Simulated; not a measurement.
## KI: single-point calculation

The run: single-point calculation of KI (Fm-3m, 2 atoms in the cell). Method and program: DFT PBEsol, scalar-relativistic, plane waves, PAW, no spin polarisation.

The structure derives from an entry of the Crystallography Open Database. Figures and captions count atoms from 1; the log counts them from 0 in places.

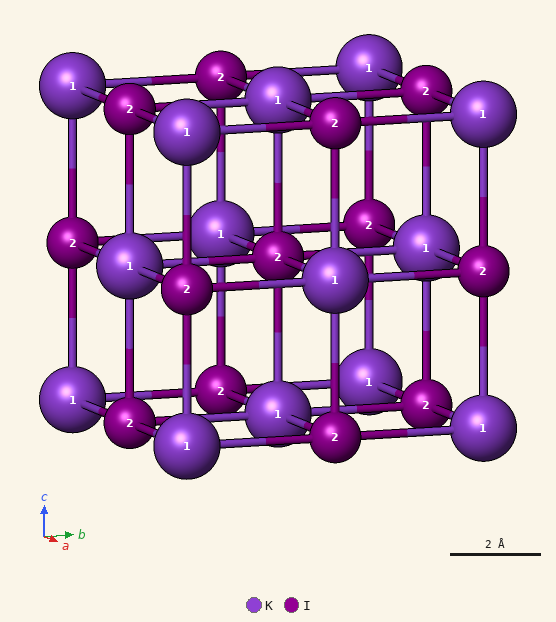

The structure as given in the input (ball-and-stick view of the cell 4 times as large as that of the calculation, set on its symmetry axes, seen slightly off an axis; atoms are numbered from 1 in the order of the input). Near neighbours in the crystal (not all of them lie inside the picture): K has 6 I at 3.53 Å; I has 6 K at 3.53 Å.

Results in brief:

```tsv
quantity	value
outcome	converged
space group (tolerance 0.01 Å)	Fm-3m (225)
electrons treated	26
free energy	−8951.2532 eV
Fermi energy	4.080 eV
gap on the k-point mesh	3.82 eV
pressure	−0.29 GPa
largest force (length of the vector)	under 0.001 eV/Å
hardware	1 thread of Arm Neoverse V2, 128 GiB of memory available, shared host
wall time	8.5 s
peak memory	0.42 GiB
```

Input file:
```yaml
crystal:
  lattice:
    - [0.0, 3.532775, 3.532775]
    - [3.532775, 0.0, 3.532775]
    - [3.532775, 3.532775, 0.0]
  atoms:
    - { symbol: K, position: [0.0, 0.0, 0.0] }
    - { symbol: I, position: [0.5, 0.5, 0.5] }
basis:
  ecutwfc: 420
  fft_grid_basis: typed
kpoints:
  mp_grid: { grid: [8, 8, 8] }
hamiltonian:
  xc: pbesol
scf:
  occupations: { method: gaussian, width: 0.05 }
output:
  forces: true
  stress: true
  eigenvalues: true
  bader: true
  write_density: true
  volumetric_format: npy
  elf: true
```

Launched with:
```bash
dft run input.yaml --threads 1 --pin off --max-ram 2560MiB --backend cpu --events-out ev --progress --plain --runs-dir out
```

Log:
```
Engine: dft, aarch64-unknown-linux-gnu
Pseudopotentials: kind: paw
Pseudopotential: K, paw, valence charge 9, recommended cutoff 420 eV (normal), K.paw
Pseudopotential: I, paw, valence charge 17, recommended cutoff 420 eV (normal), I.paw
Functional definition: PBEsol
  exchange = pbesol_x
  correlation = pbesol_c
Crystal: 2 atoms, lattice volume = 88.182 Å³
Basis set: ecut = 420 eV, 1759 PW (Γ), exchange–correlation on 72×72×72 points (8 copies of the dense FFT grid, shifted against one another)
Bands: 17, of which v1, the nominal top of the filled ones, is band 13 counted from 1 (12 counted from 0)
Symmetry: 48 space group operations
Space group: Fm-3m (ITA 225), of the structure as read, at distance tolerance 4.5e-5 Å
k-points: 29 of 512
Non-local potential: K, projectors of the file, l = 0: 3, l = 1: 2, l = 2: 2
Non-local potential: I, projectors of the file, l = 0: 2, l = 1: 2, l = 2: 2, l = 3: 2
PAW form: soft (Blöchl's): semilocal exchange-correlation on the pseudo side does not see the compensation charge
PAW frozen core: K, regenerated for the run's functional, and the local potential with it (the file was generated under x = pbe(κ = 0.804, μ = 0.2195149727645171), c = pbe(β = 0.06672455060314922))
PAW frozen core: I, regenerated for the run's functional, and the local potential with it (the file was generated under x = pbe(κ = 0.804, μ = 0.2195149727645171), c = pbe(β = 0.06672455060314922))
PAW one-centre angular grid: K, 110 points (default); XC on 64 Gauss nodes
PAW one-centre angular grid: I, 590 points (default); XC on 64 Gauss nodes
Initial density: superposition of atomic densities (neutral atoms: chi_scale 0, normalization atom), corrected by the library's trained network
Initial wavefunctions: pseudopotential atomic-orbital guess
Functional: x = pbesol(κ = 0.804, μ = 0.12345679012345678), c = pbesol(β = 0.046)
SCF iter   1: F=—  HF=-8951.254791 eV  |F-HF|=—  |Δ(HF+E_count)|=         —  Δρ=1.82e-3  dr2=2.12e-3  ethr=1.77e-3  ⟨swp⟩=7.2  Hψ=2924  notcnv=0
preconditioner: auto → none  [insulator: Δε(μ)=3.813 eV  Ē_g=13.613 eV  σ=0.050 eV  W_gap=1.00  n_scr=14 (ndim 8)  ℏωp=14.8 eV  f_vac=0.139  D(μ)=0.00/eV (n_scr^D=0)  ε∞_Penn≈2.2]
SCF iter   2: F=—  HF=-8951.253211 eV  |F-HF|=—  |Δ(HF+E_count)|=   1.58e-3  Δρ=8.08e-4  dr2=2.99e-4  ethr=8.14e-6  ⟨swp⟩=2.1  Hψ=1131  notcnv=0
SCF iter   3: F=—  HF=-8951.253245 eV  |F-HF|=—  |Δ(HF+E_count)|=   3.42e-5  Δρ=2.36e-4  dr2=5.77e-5  ethr=1.15e-6  ⟨swp⟩=2.0  Hψ=870  notcnv=0
SCF iter   4: F=—  HF=-8951.253222 eV  |F-HF|=—  |Δ(HF+E_count)|=   2.32e-5  Δρ=9.28e-5  dr2=3.66e-6  ethr=2.22e-7  ⟨swp⟩=2.0  Hψ=870  notcnv=0
SCF iter   5: F=—  HF=-8951.253224 eV  |F-HF|=—  |Δ(HF+E_count)|=   2.31e-6  Δρ=1.25e-5  dr2=1.26e-7  ethr=1.41e-8  ⟨swp⟩=2.1  Hψ=655  notcnv=0
SCF iter   6: F=-8951.253224 eV  HF=-8951.253224 eV  |F-HF|=1.79e-9  |Δ(HF+E_count)|=   5.03e-8  Δρ=1.79e-6  dr2=1.27e-9  ethr=3.85e-10  ⟨swp⟩=6.7  Hψ=2313  notcnv=0
SCF 1 converged in 6 iterations: F = -8951.253224 eV  dr2 = 1.27e-9
  greatest PAW one-centre occupation: 0.999 electrons in one spin orbital (limit 2), on the I atom at site 1 (counted from 0), in its partial waves of l = 2
```

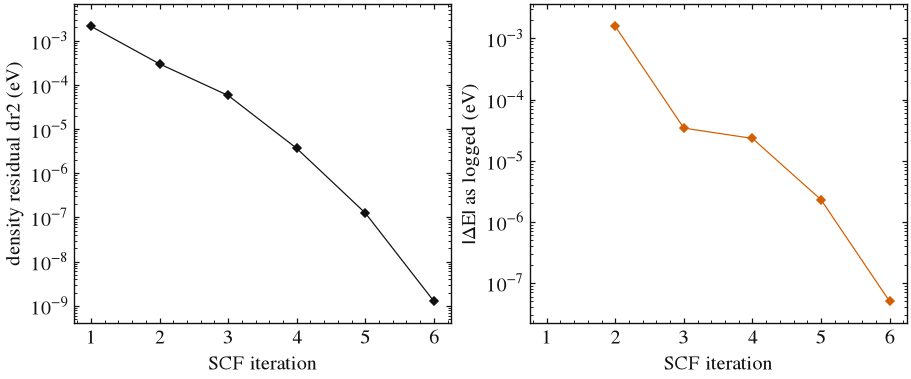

Convergence of the self-consistent field: density residual dr2 and size of the energy change against the SCF iteration. The residual falls at every step.

```
SCF converged after 6 iterations
Free energy (F): -8951.253224 eV
Harris-Foulkes:  -8951.253224 eV  (|F-HF|=1.79e-9)
Internal energy: -8951.253224 eV  (E = F + TS)
E sigma→0 (E₀):  -8951.253224 eV
Fermi energy:    4.080395 eV
--- Per-component energies (eV) ---
  E_band       = -522.936049
  E_kinetic    = 442.906148
  E_local      = -2832.432306  (includes V_loc(G=0)·N_el)
  E_nonlocal   = -74.613867
  E_hartree    = 1340.540447
  E_xc         = -260.499346
  E_vxc        = -291.909125  (∫ρ·V_xc dr)
  E_paw        = -5499.241985  (= ΣΔE_a)
  E_vpaw       = -447.967299  (= ΣTr[D̂ρ^β])
  E_aug_tail   = 0.000014  (compensation charges beyond the density's cutoff)
  E_ewald      = -2068.432357
  E_core_change = 0.520027  (= ΣΔE_core)
  E_smearing   = -0.000000  (= −TS)
  E_closure    = -0.000000  (closes the sum)
  Σ components = -8951.253224   (vs F -8951.253224, Δ=0.00e0)
--- Forces (eV/Å), atoms counted from 1 ---
  atom   1  K     -0.00000000     0.00000000     0.00000000
  atom   2  I      0.00000000     0.00000000     0.00000000
  max |Σ_I F_I| component: 5.08e-29 eV/Å
--- Stress (GPa, compression-positive) ---
       -0.285707       0.000000       0.000000
       -0.000000      -0.285707      -0.000000
       -0.000000       0.000000      -0.285707
  P = ⅓ Tr σ = -0.2857 GPa (-2.857 kbar)
--- Band table (eV; the first three rows and the last of 29) ---
  k-point 0: bands = ["-40.5371", "-40.5371", "-40.5343", "-40.5343", "-40.5343", "-26.1500", "-9.7050", "-9.7050", "-9.7050", "-8.3715", "2.1708", "2.1708", "2.1708", "5.9893", "8.6130", "8.6130", "8.6130"]
  k-point 1: bands = ["-40.5371", "-40.5371", "-40.5343", "-40.5343", "-40.5343", "-26.1497", "-9.7323", "-9.7053", "-9.7053", "-8.3256", "1.9057", "2.1162", "2.1162", "6.3776", "8.5274", "8.7823", "8.7823"]
  k-point 2: bands = ["-40.5371", "-40.5371", "-40.5343", "-40.5343", "-40.5343", "-26.1489", "-9.7924", "-9.7062", "-9.7062", "-8.2200", "1.3921", "1.9912", "1.9912", "7.0975", "8.6558", "9.2247", "9.2247"]
  k-point 28: bands = ["-40.5372", "-40.5371", "-40.5343", "-40.5343", "-40.5342", "-26.1471", "-9.7610", "-9.7381", "-9.7381", "-8.1638", "1.4286", "1.4286", "1.5603", "8.5441", "8.5441", "8.7488", "10.2657"]
--- Bader charges: 2 sites ---
  site symbol  charge [e]  shift [e]
     0      K      0.8116     0.0000
     1      I     -0.8116     0.0000
  estimated error of the sums over rays = 8.8e-5 e
```

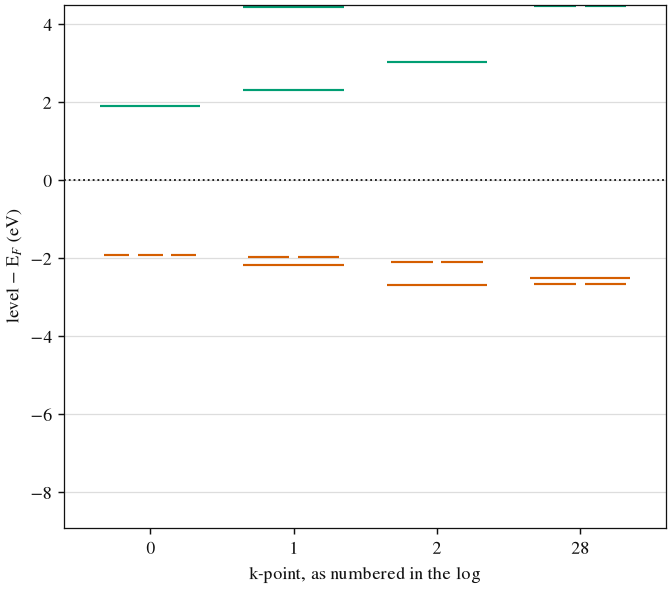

Kohn–Sham levels near the Fermi level (dotted) at the few k-points that the log prints; levels within 0.02 eV of each other stand side by side. Among these points the highest filled and lowest empty levels are 3.82 eV apart, which is the gap on the mesh.
